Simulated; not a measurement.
**Single-point calculation of SiHICl (charge +1)**

System: SiHICl, charge +1, SMILES Cl[SiH+]I.
Method: RHF-CCSD(T), frozen core/def2-TZVPP.

The geometry is a minimum found at another level. The geometry comes from this level: PBE0-D4/def2-TZVP.

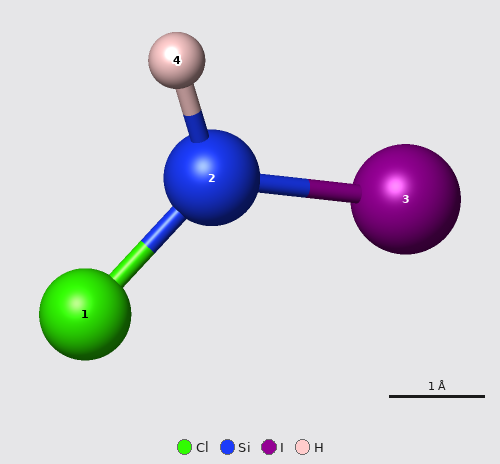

**Figure 1.** The input geometry (ball-and-stick view, seen at a tilt; atoms are numbered from 1 in the order of the input).

**Input file**
```yaml
crystal:
  periodic: [false, false, false]
  atoms:
    - {symbol: Cl, position_ang: [-1.837470, -0.568104, -0.296356]}
    - {symbol: Si, position_ang: [-0.029372, 0.148855, -0.053425]}
    - {symbol: I, position_ang: [1.694690, -1.136088, 0.785035]}
    - {symbol: H, position_ang: [0.172161, 1.555326, -0.435265]}
basis:
  gaussian: {orbitals: def2-TZVPP}
total_charge: 1
correlation: {method: ccsd_t}
```

Machine: 2 threads of Arm Neoverse V1, 23 GiB of memory available, shared host.

Command:
```bash
dft run in.yaml --threads 2 --pin off --events-out ev --progress --plain --max-ram 4352MiB
```

**The program's output**
```
Functional definition: HF
  name "HF"
  cite "Fock, Z. Phys. 61, 126 (1930) doi:10.1007/BF01340294"
  parent pbe
  exchange = exact_x
  correlation = 0
1053 factors; integrals over basis functions are off by at most 1.0e-3 eV
mean field evaluation 1: about -28447.5774 eV, gradient 2.1e1 eV
mean field evaluation 2: about -28447.7302 eV, gradient 2.1e1 eV
mean field evaluation 4: about -28449.0829 eV, gradient 2.7e0 eV
mean field evaluation 8: about -28449.1142 eV, gradient 2.9e-1 eV
mean field evaluation 16: about -28448.6070 eV, gradient 1.1e1 eV
mean field -28449.11464906 eV, -1045.4856798504 hartree, gradient 8.6e-6 eV, S^2 0.000000; 0 other end points of the search recorded, 0 dependent functions left out
14 core orbitals not correlated: weight in the atoms' cores, before any rotation towards them, 1.000 or more for the frozen orbitals, at most 0.000 for the correlated occupied ones
reference -28449.11464906 eV, -1045.4856798504 hartree; 14, 14 occupied and 120, 120 virtual orbitals, 1053 factors
second order -21.18725430 eV of doubles, -0.00000000 eV of singles
cycle   1  -20.46435284 eV  change    7.2e-1 eV  update   9.8e-2
cycle   2  -20.98404931 eV  change   -5.2e-1 eV  update   2.8e-2
cycle   3  -21.07042964 eV  change   -8.6e-2 eV  update   1.6e-2
cycle   4  -21.03854149 eV  change    3.2e-2 eV  update   4.9e-3
cycle   5  -21.03866802 eV  change   -1.3e-4 eV  update   2.8e-3
cycle   6  -21.04046806 eV  change   -1.8e-3 eV  update   7.7e-4
cycle   7  -21.03992349 eV  change    5.4e-4 eV  update   3.2e-4
cycle   8  -21.03990585 eV  change    1.8e-5 eV  update   1.0e-4
cycle   9  -21.03999952 eV  change   -9.4e-5 eV  update   4.9e-5
cycle  10  -21.03997107 eV  change    2.8e-5 eV  update   1.6e-5
```

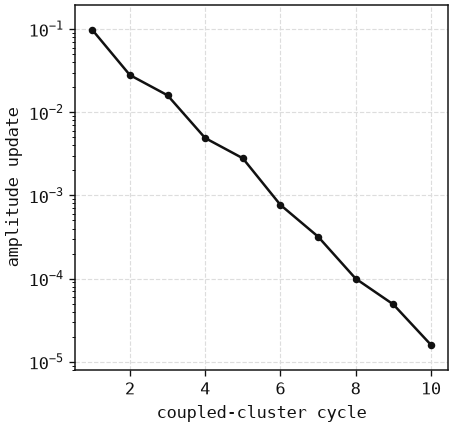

**Figure 2.** Convergence of the coupled-cluster equations: amplitude update against the coupled-cluster cycle. The residual falls at every step.

```
perturbative correction -0.68783675 eV, -0.0252775344 hartree
Total energy: -28470.84245688 eV, -1046.2841620602 hartree
```

**Key numbers**

| quantity | value |
| --- | --- |
| outcome | converged |
| total energy | −28470.8425 eV |
| mean-field energy | −28449.1146 eV |
| CCSD correlation | −21.0400 eV |
| (T) correction | −0.6878 eV |
| T1 diagnostic | 0.012 |
| SCF solution under orbital rotations | stable |
| wall time | 12 s (CPU time 22 s) |
| peak memory | 0.71 GiB |
